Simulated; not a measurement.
## Field-gradient calculation, with input and output: Ti3AlC2

System: Ti3AlC2 (P6₃/mmc, 12 atoms in the cell).
Method: DFT PBE, scalar-relativistic, plane waves, PAW, no spin polarisation.

The structure derives from an entry of the Crystallography Open Database.

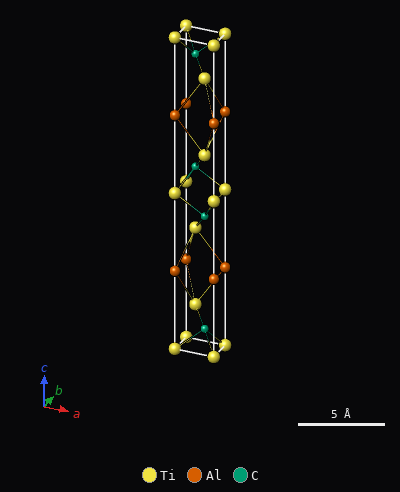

**Figure 1.** The structure as given in the input (ball-and-stick view of the cell of the calculation, seen slightly off an axis).

Key numbers

- outcome: converged
- space group (tolerance 0.01 Å): P6₃/mmc (194)
- electrons treated: 94
- free energy: −17086.2878 eV
- Fermi energy: 12.260 eV
- gap on the k-point mesh: none (metallic)
- pressure: 0.00 GPa
- field gradient V_zz (10²¹ V/m²): Ti −0.45, Ti −0.45, Ti 2.82, Ti 2.82, Ti 2.82, Ti 2.82, Al −4.43, Al −4.43 (the first 8 of 12 sites)
- largest force (length of the vector): under 0.001 eV/Å
- hardware: 4 threads of Intel Xeon @ 2.50GHz (Skylake/Cascade Lake), 189 GiB of memory available, shared host
- wall time: 16 s (CPU time 52 s)
- peak memory: 0.82 GiB

Remarks

Results for this metal are sensitive to the k-point mesh.

The input
```yaml
crystal:
  lattice:
    - [3.07878065, 0.0, 0.0]
    - [-1.539390325, 2.6663022556, 0.0]
    - [0.0, 0.0, 18.6749320583]
  atoms:
    - { symbol: Ti, position: [0.0, 0.0, 0.0] }
    - { symbol: Ti, position: [0.0, 0.0, 0.5] }
    - { symbol: Ti, position: [0.3333333333, 0.6666666667, 0.1268578544] }
    - { symbol: Ti, position: [0.6666666667, 0.3333333333, 0.6268578544] }
    - { symbol: Ti, position: [0.3333333333, 0.6666666667, 0.3731421456] }
    - { symbol: Ti, position: [0.6666666667, 0.3333333333, 0.8731421456] }
    - { symbol: Al, position: [0.0, 0.0, 0.25] }
    - { symbol: Al, position: [0.0, 0.0, 0.75] }
    - { symbol: C, position: [0.3333333333, 0.6666666667, 0.569278935] }
    - { symbol: C, position: [0.6666666667, 0.3333333333, 0.069278935] }
    - { symbol: C, position: [0.3333333333, 0.6666666667, 0.930721065] }
    - { symbol: C, position: [0.6666666667, 0.3333333333, 0.430721065] }
basis:
  ecutwfc: 420
kpoints:
  mp_grid: { grid: [15, 15, 2] }
hamiltonian:
  xc: pbe
scf:
  occupations: { method: fermi_dirac, width: 0.15 }
output:
  forces: true
  stress: true
  eigenvalues: true
  efg: {}
checkpoint:
  read: start.run
  write: ck
  compress: false
  write_wavefunctions: false
  write_every: 100000
```

Launch command:
```bash
dft run input.yaml --threads 4 --pin off --max-ram 10240MiB --backend cpu --events-out ev --progress --plain --runs-dir out
```

The program's output
```
band count auto-derived: 61 (N_el = 94.0; filled up to band 47; 59 by the electrons, moments and atoms)
Engine: dft, x86_64-unknown-linux-gnu
Pseudopotentials: kind: paw
Pseudopotential: Ti, paw, valence charge 12, recommended cutoff 420 eV (normal), Ti.paw
Pseudopotential: Al, paw, valence charge 3, recommended cutoff 420 eV (normal), Al.paw
Pseudopotential: C, paw, valence charge 4, recommended cutoff 420 eV (normal), C.paw
Functional definition: PBE
  parameter kappa = 0.804
  parameter beta = 0.06672455060314922
  exchange = pbe_x(kappa = kappa, mu = beta*pi^2/3)
  correlation = pbe_c(beta = beta)
Crystal: 12 atoms, lattice volume = 153.302 Å³
Basis set: ecut = 420 eV, 2991 PW (Γ), exchange–correlation on 48×48×250 points (8 copies of the dense FFT grid, shifted against one another)
Bands: 61, of which v1, the nominal top of the filled ones, is band 47 counted from 1 (46 counted from 0)
Symmetry: 24 space group operations
Space group: P63/mmc (ITA 194), of the structure as read, at distance tolerance 5.4e-5 Å
k-points: 54 of 450
Non-local potential: Ti, projectors of the file, l = 0: 3, l = 1: 2, l = 2: 3, l = 3: 1
Non-local potential: Al, projectors of the file, l = 0: 2, l = 1: 2, l = 2: 1
Non-local potential: C, projectors of the file, l = 0: 2, l = 1: 2, l = 2: 1
PAW form: soft (Blöchl's): semilocal exchange-correlation on the pseudo side does not see the compensation charge
PAW one-centre angular grid: Ti, 590 points (default); XC on 64 Gauss nodes
PAW one-centre angular grid: Al, 110 points (default); XC on 64 Gauss nodes
PAW one-centre angular grid: C, 110 points (default); XC on 64 Gauss nodes
Initial density: read from a saved state, or passed on in memory by an earlier SCF of this step, an earlier step, the calling program or the single point that the run made first
Initial wavefunctions: pseudopotential atomic-orbital guess
Functional: x = pbe(κ = 0.804, μ = 0.2195149727645171), c = pbe(β = 0.06672455060314922)
iter 1 solved again at ethr=7.39e-8 eV; its pass at ethr=3.10e-3 eV (dr2=6.95e-5 eV) is discarded
SCF iter   1: F=—  HF=-17086.287842 eV  |F-HF|=—  |Δ(HF+E_count)|=         —  Δρ=4.22e-7  dr2=2.76e-10  ethr=7.39e-8  ⟨swp⟩=3.1  Hψ=20080  notcnv=0
eigensolver tolerance schedule: the retry pair's looser diagonalisation over-reported the residual by 252009.30 of it (diagonalisation noise at an unbounded share of the residual, at the tolerance the schedule requests for it); recorded, not acted on — ethr = c·dr2/N_el stays at c = 1.0e-1
preconditioner: auto → Kerker (q_TF=auto, 2.515 Å⁻¹)  [metal: Δε(μ)=0.018 eV  Ē_g=6.027 eV  σ=0.150 eV  W_gap=0.03  n_scr=44 (ndim 8)  ℏωp=20.3 eV  f_vac=0.000  D(μ)=3.95/eV (n_scr^D=12)]
iter 2 did not close the SCF: its close was put off for the readings that it lacked (scf_convergence_deferred on its scf_iter line)
SCF iter   2: F=-17086.287842 eV  HF=-17086.287842 eV  |F-HF|=8.00e-11  |Δ(HF+E_count)|=   3.52e-8  Δρ=2.51e-7  dr2=1.02e-10  ethr=1.00e-12  ⟨swp⟩=4.2  Hψ=8012  notcnv=0
iter 3 did not close the SCF: its close was put off for the readings that it lacked (scf_convergence_deferred on its scf_iter line)
SCF iter   3: F=-17086.287842 eV  HF=-17086.287842 eV  |F-HF|=1.46e-11  |Δ(HF+E_count)|=  7.28e-12  Δρ=1.47e-7  dr2=3.34e-11  ethr=1.00e-12  ⟨swp⟩=1.0  Hψ=3294  notcnv=0
iter 4 did not close the SCF: its close was put off for the readings that it lacked (scf_convergence_deferred on its scf_iter line)
SCF iter   4: F=-17086.287842 eV  HF=-17086.287842 eV  |F-HF|=1.46e-11  |Δ(HF+E_count)|=  7.28e-12  Δρ=8.64e-8  dr2=1.16e-11  ethr=1.00e-12  ⟨swp⟩=1.0  Hψ=3294  notcnv=0
iter 5 did not close the SCF: its close was put off for the readings that it lacked (scf_convergence_deferred on its scf_iter line)
SCF iter   5: F=-17086.287842 eV  HF=-17086.287842 eV  |F-HF|=7.28e-12  |Δ(HF+E_count)|=  7.28e-12  Δρ=6.33e-8  dr2=6.27e-12  ethr=1.00e-12  ⟨swp⟩=1.0  Hψ=3294  notcnv=0
SCF iter   6: F=-17086.287842 eV  HF=-17086.287842 eV  |F-HF|=0.00e0  |Δ(HF+E_count)|=  1.09e-11  Δρ=5.90e-8  dr2=5.50e-12  ethr=1.00e-12  ⟨swp⟩=1.9  Hψ=7676  notcnv=0
SCF 1 converged in 6 iterations: F = -17086.287842 eV  dr2 = 5.50e-12
  greatest PAW one-centre occupation: 0.999 electrons in one spin orbital (limit 2), on the Ti atom at site 1 (counted from 0), in its partial waves of l = 0
SCF converged after 6 iterations
Free energy (F): -17086.287842 eV
Harris-Foulkes:  -17086.287842 eV  (|F-HF|=0.00e0)
Internal energy: -17085.986722 eV  (E = F + TS)
E sigma→0 (E₀):  -17086.137282 eV
Entropy (-TS):   -0.301120 eV (-25.093 meV/atom)
Fermi energy:    12.260461 eV
--- Per-component energies (eV) ---
  E_band       = -891.949827
  E_kinetic    = 2040.735028
  E_local      = -8845.487192  (includes V_loc(G=0)·N_el)
  E_nonlocal   = 164.781116
  E_hartree    = 3918.607107
  E_xc         = -864.303043
  E_vxc        = -1038.501553  (∫ρ·V_xc dr)
  E_paw        = -7611.462001  (= ΣΔE_a)
  E_vpaw       = -1050.692248  (= ΣTr[D̂ρ^β])
  E_aug_tail   = 0.000785  (compensation charges beyond the density's cutoff)
  E_ewald      = -5888.858522
  E_smearing   = -0.301120  (= −TS)
  E_closure    = -0.000000  (closes the sum)
  Σ components = -17086.287842   (vs F -17086.287842, Δ=0.00e0)
--- Forces (eV/Å), atoms counted from 1 ---
  atom   1  Ti     0.00000000     0.00000000     0.00000000
  atom   2  Ti    -0.00000000    -0.00000000     0.00000000
  atom   3  Ti     0.00000000     0.00000000     0.00000352
  atom   4  Ti     0.00000000     0.00000000     0.00000352
  atom   5  Ti     0.00000000    -0.00000000    -0.00000352
  atom   6  Ti     0.00000000     0.00000000    -0.00000352
  atom   7  Al     0.00000000    -0.00000000     0.00000000
  atom   8  Al     0.00000000     0.00000000    -0.00000000
  atom   9  C      0.00000000     0.00000000    -0.00001499
  atom  10  C      0.00000000    -0.00000000    -0.00001499
  atom  11  C      0.00000000     0.00000000     0.00001499
  atom  12  C      0.00000000    -0.00000000     0.00001499
  max |Σ_I F_I| component: 3.42e-16 eV/Å
--- Stress (GPa, compression-positive) ---
        0.001194       0.000000      -0.000000
        0.000000       0.001194      -0.000000
       -0.000000      -0.000000       0.000074
  P = ⅓ Tr σ = 0.0008 GPa (0.008 kbar)
--- PAW observables at the nuclei: V_zz in 10²¹ V/m², potentials from the cell's mean, atoms counted from 1 ---
  atom   1  Ti V_zz =    -0.449976   η = 0.0000   by run symmetry: allowed
            electrostatic potential = -2530.791864 V   contact ρ = none
  atom   2  Ti V_zz =    -0.449976   η = 0.0000   by run symmetry: allowed
            electrostatic potential = -2530.791864 V   contact ρ = none
  atom   3  Ti V_zz =    +2.818564   η = 0.0000   by run symmetry: allowed
            electrostatic potential = -2530.761204 V   contact ρ = none
  atom   4  Ti V_zz =    +2.818564   η = 0.0000   by run symmetry: allowed
            electrostatic potential = -2530.761204 V   contact ρ = none
  atom   5  Ti V_zz =    +2.818564   η = 0.0000   by run symmetry: allowed
            electrostatic potential = -2530.761204 V   contact ρ = none
  atom   6  Ti V_zz =    +2.818564   η = 0.0000   by run symmetry: allowed
            electrostatic potential = -2530.761204 V   contact ρ = none
  atom   7  Al V_zz =    -4.434150   η = 0.0000   by run symmetry: allowed
            electrostatic potential = -1233.599402 V   contact ρ = none
  atom   8  Al V_zz =    -4.434150   η = 0.0000   by run symmetry: allowed
            electrostatic potential = -1233.599402 V   contact ρ = none
  atom   9  C  V_zz =    +0.453028   η = 0.0000   by run symmetry: allowed
            electrostatic potential = -420.139236 V   contact ρ = none
  atom  10  C  V_zz =    +0.453028   η = 0.0000   by run symmetry: allowed
            electrostatic potential = -420.139236 V   contact ρ = none
  atom  11  C  V_zz =    +0.453028   η = 0.0000   by run symmetry: allowed
            electrostatic potential = -420.139236 V   contact ρ = none
  atom  12  C  V_zz =    +0.453028   η = 0.0000   by run symmetry: allowed
            electrostatic potential = -420.139236 V   contact ρ = none
--- Band table (eV; the first three rows and the last of 54) ---
  k-point 0: bands = ["-44.3388", "-44.3388", "-44.2779", "-44.2779", "-44.2535", "-44.2534", "-20.8662", "-20.8653", "-20.6356", "-20.6335", "-20.4221", "-20.4221", "-20.4221", "-20.4221", "-20.4148", "-20.4137", "-20.3689", "-20.3689", "-20.3689", "-20.3689", "-20.3552", "-20.3552", "-20.3552", "-20.3552", "0.4587", "0.4840", "1.8541", "1.9348", "4.5611", "4.7998", "6.7015", "7.2365", "8.8104", "9.5643", "9.5643", "9.5658", "9.5658", "9.7181", "10.4510", "10.7726", "10.7726", "10.7768", "10.7768", "11.1541", "12.8762", "12.9703", "12.9703", "12.9794", "12.9794", "12.9937", "13.9797", "13.9797", "14.0001", "14.0001", "14.0576", "14.0576", "14.0994", "14.0994", "15.0046", "15.0046", "15.0379"]
  k-point 1: bands = ["-44.3388", "-44.3388", "-44.2779", "-44.2779", "-44.2535", "-44.2535", "-20.8658", "-20.8658", "-20.6345", "-20.6345", "-20.4221", "-20.4221", "-20.4221", "-20.4221", "-20.4142", "-20.4142", "-20.3689", "-20.3689", "-20.3689", "-20.3689", "-20.3552", "-20.3552", "-20.3552", "-20.3552", "0.4711", "0.4711", "1.8940", "1.8940", "4.6739", "4.6739", "6.9498", "6.9498", "9.2146", "9.2146", "9.5651", "9.5651", "9.5651", "9.5651", "10.7748", "10.7748", "10.7748", "10.7748", "10.8742", "10.8742", "12.9394", "12.9394", "12.9748", "12.9748", "12.9748", "12.9748", "13.9888", "13.9888", "13.9888", "13.9888", "14.0794", "14.0794", "14.0794", "14.0794", "15.0215", "15.0215", "15.0215"]
  k-point 2: bands = ["-44.3362", "-44.3362", "-44.2760", "-44.2759", "-44.2522", "-44.2522", "-20.8604", "-20.8595", "-20.6368", "-20.6348", "-20.4364", "-20.4363", "-20.4276", "-20.4276", "-20.4218", "-20.4208", "-20.3775", "-20.3774", "-20.3724", "-20.3723", "-20.3682", "-20.3682", "-20.3566", "-20.3566", "0.5343", "0.5585", "1.8944", "1.9686", "4.6470", "4.8649", "6.8012", "7.3181", "8.7173", "9.3791", "9.5933", "9.5948", "9.6335", "9.8599", "10.2414", "10.5865", "10.7543", "10.7582", "10.8254", "11.1603", "12.8255", "12.8589", "12.8896", "13.0281", "13.0325", "13.0391", "13.7127", "13.7925", "13.8616", "13.8941", "14.1290", "14.1855", "14.2036", "14.2227", "14.9687", "15.0053", "15.0227"]
  k-point 53: bands = ["-44.2635", "-44.2635", "-44.2273", "-44.2273", "-44.2273", "-44.2273", "-20.7388", "-20.7388", "-20.7386", "-20.7386", "-20.7215", "-20.7215", "-20.6109", "-20.6109", "-20.6108", "-20.6108", "-20.5942", "-20.5942", "-20.4947", "-20.4947", "-20.4940", "-20.4940", "-20.4454", "-20.4454", "2.7215", "2.7215", "2.7216", "2.7216", "7.9112", "7.9112", "8.5595", "8.5595", "8.6215", "8.6215", "9.0183", "9.0183", "9.5486", "9.5486", "9.7050", "9.7050", "9.9898", "9.9898", "10.9218", "10.9218", "11.0831", "11.0831", "11.4899", "11.4899", "12.6187", "12.6187", "14.1147", "14.1147", "14.1714", "14.1714", "14.6193", "14.6193", "14.8388", "14.8388", "15.0167", "15.0167", "15.4366"]
```

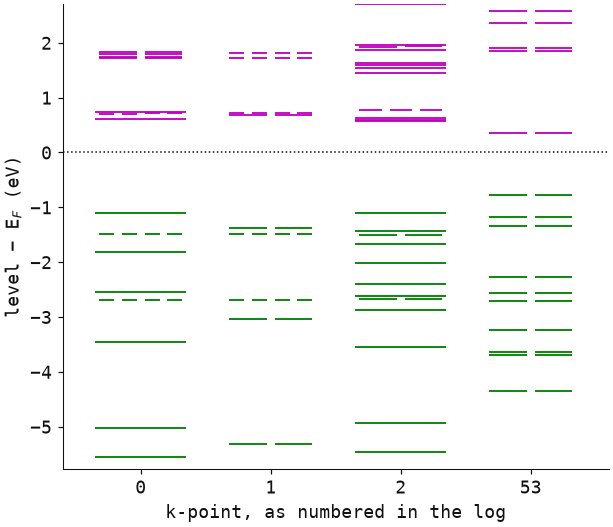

**Figure 2.** Kohn–Sham levels near the Fermi level (dotted) at the few k-points that the log prints; levels within 0.02 eV of each other stand side by side. The system is metallic on the full mesh.
